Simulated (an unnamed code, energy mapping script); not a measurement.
# MnS (Browneite): exchange couplings from total energies, part 3 of 3

Aim: the exchange couplings of MnS (Browneite) from the energies of a few collinear orders, and the ordering temperature that they give.

PBE with U = 1.32 eV on Mn d, ortho-atomic projectors; plane waves, U on orthogonalised atomic orbitals unless named otherwise, collinear spin, no spin–orbit coupling.

So far. Step 9 (Run 6 (uncompensated ++−; cell C, 6 atoms)): The run ends ferrimagnetic, 179.39 meV a magnetic atom below the parallel order of its cell. Step 10 (Parallel start in cell D (6 atoms)): The run ends ferromagnetic. For each magnetic atom its energy differs from the parallel run of the first cell by -0.03 meV, an error that one common reference would have brought in.

### 11. Uncompensated ++− start in cell D (6 atoms)

This order reverses 4 of the 12 neighbours at 3.96 Å, 4 of the 6 neighbours at 5.60 Å and 12 of the 24 neighbours at 6.86 Å, counted for an average magnetic atom.

input.yaml reads:

```yaml
crystal:
  lattice:
    - [0.0, 2.8, 2.8]
    - [-2.8, 0.0, -2.8]
    - [-5.6, -5.6, 5.6]
  atoms:
    - { symbol: Mn, position: [0.0, 0.0, 0.0], spin: 4.5 }
    - { symbol: Mn, position: [0.333333333, 0.666666667, 0.666666667], spin: 4.5 }
    - { symbol: Mn, position: [0.666666667, 0.333333333, 0.333333333], spin: -4.5 }
    - { symbol: S, position: [0.333333333, 0.666666667, 0.916666667] }
    - { symbol: S, position: [0.666666667, 0.333333333, 0.583333333] }
    - { symbol: S, position: [0.0, 0.0, 0.25] }
magnetization:
  spin_polarized: true
kpoints:
  mp_grid: { grid: [8, 8, 3] }
hamiltonian:
  xc: pbe
  hubbard:
    sites:
      - { species: Mn, l: d, u_eff: 1.32 }
      - { site: 0, l: d, u_eff: 1.32, starting_ns: [{ spin: up, occupation_matrix: mn1_major }, { spin: down, occupation_matrix: mn1_minor }] }
      - { site: 1, l: d, u_eff: 1.32, starting_ns: [{ spin: up, occupation_matrix: mn1_major }, { spin: down, occupation_matrix: mn1_minor }] }
      - { site: 2, l: d, u_eff: 1.32, starting_ns: [{ spin: up, occupation_matrix: mn1_minor }, { spin: down, occupation_matrix: mn1_major }] }
    projectors: ortho-atomic
    occupation_matrices:
      mn1_major:
        matrix:
          - [0.995, 0.0, 0.0, 0.0, 0.0]
          - [0.0, 0.99, 0.0, 0.0, 0.0]
          - [0.0, 0.0, 0.99, 0.0, 0.0]
          - [0.0, 0.0, 0.0, 0.995, 0.0]
          - [0.0, 0.0, 0.0, 0.0, 0.99]
      mn1_minor:
        matrix:
          - [0.034, 0.0, 0.0, 0.0, 0.0]
          - [0.0, 0.103, 0.0, 0.0, 0.0]
          - [0.0, 0.0, 0.103, 0.0, 0.0]
          - [0.0, 0.0, 0.0, 0.034, 0.0]
          - [0.0, 0.0, 0.0, 0.0, 0.103]
scf:
  occupations: { method: fermi_dirac, width: 0.05 }
output:
  eigenvalues: true
```

Started as:

```console
> dft run input.yaml --threads 4 --pin off --max-ram 8192MiB --backend cpu --events-out ev --progress --plain --runs-dir out
```

Numbers of over 12 decimals in the logs are rounded to 6 here.

Log:

```text
[...]
Crystal: 6 atoms, lattice volume = 131.712 Å³
Basis set: ecut = 420 eV, 2577 PW (Γ)
Bands: 46, of which v1, the nominal top of the filled ones, is band 32 counted from 1 (31 counted from 0)
Symmetry: 6 space group operations
[...]
k-points: 25 of 192 (time reversal used)
[...]
Starting moments: Σ|m| = 13.5 μB on 3 of 6 sites
[...]
k-point 0 ↑: bands = [... 28 lower, 4.7445, 6.5959, 6.6411, 6.6411, 7.1768, 7.1768, 8.6854, 9.0254, ... 10 higher]
  k-point 1 ↑: bands = [... 28 lower, 4.8886, 6.4217, 6.6399, 6.6399, 7.1707, 7.1707, 9.0320, 9.0320, ... 10 higher]
  k-point 2 ↑: bands = [... 28 lower, 4.7678, 6.1107, 6.4438, 6.4488, 6.6413, 7.0093, 8.8948, 9.0158, ... 10 higher]
  k-point 24 ↓: bands = [... 28 lower, 5.3166, 8.0998, 8.3763, 8.6155, 8.7766, 9.0044, 9.2471, 9.3751, ... 10 higher]
Occupation matrices written to <dir>
[key lines of the parts left out:]
SCF converged after 13 iterations
Magnetization: 5.0000 μB (34.0000 up, 29.0000 down)
Free energy (F): -14405.053189 eV
Fermi energy:    7.581479 eV
```

The job ended after 12 s (4 threads of Arm Neoverse V1, shared host; peak memory 0.58 GiB).

The run ends ferrimagnetic, 111.42 meV a magnetic atom below the parallel order of its cell.

### 12. From energies to couplings

Each energy difference is a sum of couplings weighted by the pairs that the order reverses. A few near shells are fitted to the differences by least squares. Energies are those extrapolated to zero occupation width, not the free energies F.

The orders that converged (zero: parallel moments in the same cell):

```tsv
order	atoms	energy (meV a magnetic atom)	moments (μB)	moments kept as typed	opposed neighbours at 3.96, 5.60, 6.86 Å
parallel in cell A	4	0.00	4.26	yes	0, 0, 0
compensated +− in cell A	4	-208.48	4.11	yes	8, 0, 16
parallel in cell B	4	0.00	4.26	yes	0, 0, 0
compensated +− in cell B	4	-161.57	4.14	yes	6, 6, 12
parallel in cell C	6	0.00	4.26	yes	0, 0, 0
uncompensated ++− in cell C	6	-179.39	4.06 to 4.17	yes	6.67, 2.67, 8
parallel in cell D	6	0.00	4.26	yes	0, 0, 0
uncompensated ++− in cell D	6	-111.42	4.14 to 4.20	yes	4, 4, 12
```

Couplings from the energies, with E = −Σ J e·e over ordered pairs:

```tsv
pair	distance (Å)	neighbours	J (meV)
Mn–Mn	3.96	12	-13.1
Mn–Mn	5.60	6	-0.572
Mn–Mn	6.86	24	0.0153
```

Adding the shell at 7.92 Å gives -13, -0.43, -0.12 and -0.35 meV and a mean-field temperature of 393 K, an exact solve that tests nothing.

In mean field these couplings order at 398 K, and give a Curie–Weiss temperature of -1241 K.

### 13. Finite temperature

Mean field ignores fluctuations and overstates the ordering temperature, so the model is also sampled. The heat capacity peaks where order sets in.

Classical unit spins with these couplings on 8×8×4 copies of a cell that holds the lowest order (512 spins), heat-bath sweeps, cooled from random directions, 1009 sweeps to settle and 3027 measured at each temperature, averaged over 4 runs.

```tsv
T (K)	order along the lowest pattern	net moment	heat capacity (k_B a spin)
47.8	0.04	0.01	1.01
81.7	0.05	0.01	1.08
133	0.07	0.01	2.03
166	0.09	0.01	0.99
200	0.08	0.01	0.80
251	0.07	0.02	0.64
285	0.07	0.02	0.55
319	0.07	0.02	0.46
353	0.06	0.02	0.42
404	0.06	0.02	0.35
438	0.06	0.02	0.32
```

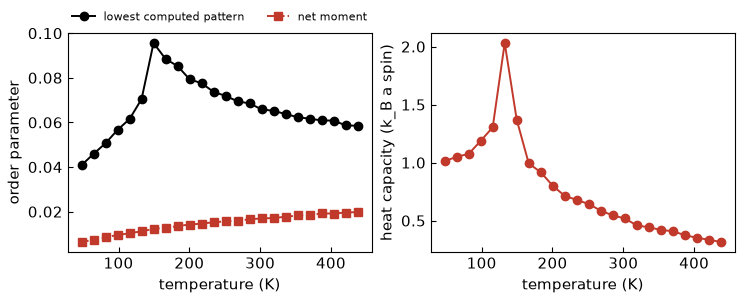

Order parameter and heat capacity against temperature.

The smoothed heat capacity peaks at 132 K. The order column follows one pattern alone; equivalent domains or another pattern share the rest.

### 14. Results

```
lowest order tried                    : compensated +− in cell A
largest fitted value, Mn–Mn at 3.96 Å : -13.1 meV
ordering temperature, mean field      : 398 K
heat-capacity peak, Monte Carlo       : 132 K
```

Of the orders tried, MnS (Browneite) prefers the order “compensated +− in cell A” under PBE+U (1.32 eV), with 8 of 12 neighbours at 3.96 Å, 0 of 6 neighbours at 5.60 Å and 16 of 24 neighbours at 6.86 Å opposed, and the heat capacity of the fitted model peaks near 132 K (Monte Carlo, classical spins). The model's best pattern is not among the orders that were run. The largest fitted coupling is the Mn–Mn pair at 3.96 Å, antiferromagnetic at -13 meV, across a ligand at about 109°. The orders also reverse pairs at 7.92 Å, which are not fitted, so the fitted values hold their part too. With 4 differences for 3 couplings the fit misses by 2.3 meV at most, a small part of the spread. In the fitted orders moments change by up to 4.6 % against the parallel run of the same cell, so their size stays put. Monte Carlo puts the peak at 0.33 of the mean-field temperature, low enough to point to frustration or weakly coupled layers or chains. In tests on simple cubic and body-centred models such peaks lay 5 to 6 % under the bulk value. On cooling, the order along the one computed pattern stays at or under 0.10: the model settles in an equivalent domain, a degenerate mixture or another order. The Curie–Weiss temperature is 9.4 times the peak temperature in size, a mark of frustration. The parallel order holds 5 μB a magnetic atom, spin 2.5; the common factor (S+1)/S would raise the classical 132 K to 185 K, a correction that often overshoots.

[Logs and program files are shortened in this print: banners, set-up blocks, solver, clock and traceback lines can be left out without a mark of their own.]

[Logs are printed without paths, hosts, clocks, repeated set-up lines and the standing remarks that a program may print on its own settings, such as how far it seeks lower states.]

[Hosts, paths, dates, database ids (printed as entryN), source tags and the programs' standing remarks are cut or masked in the printed files.]

[Where a cell is said to come from a database of computed structures, the database is the Materials Project.]
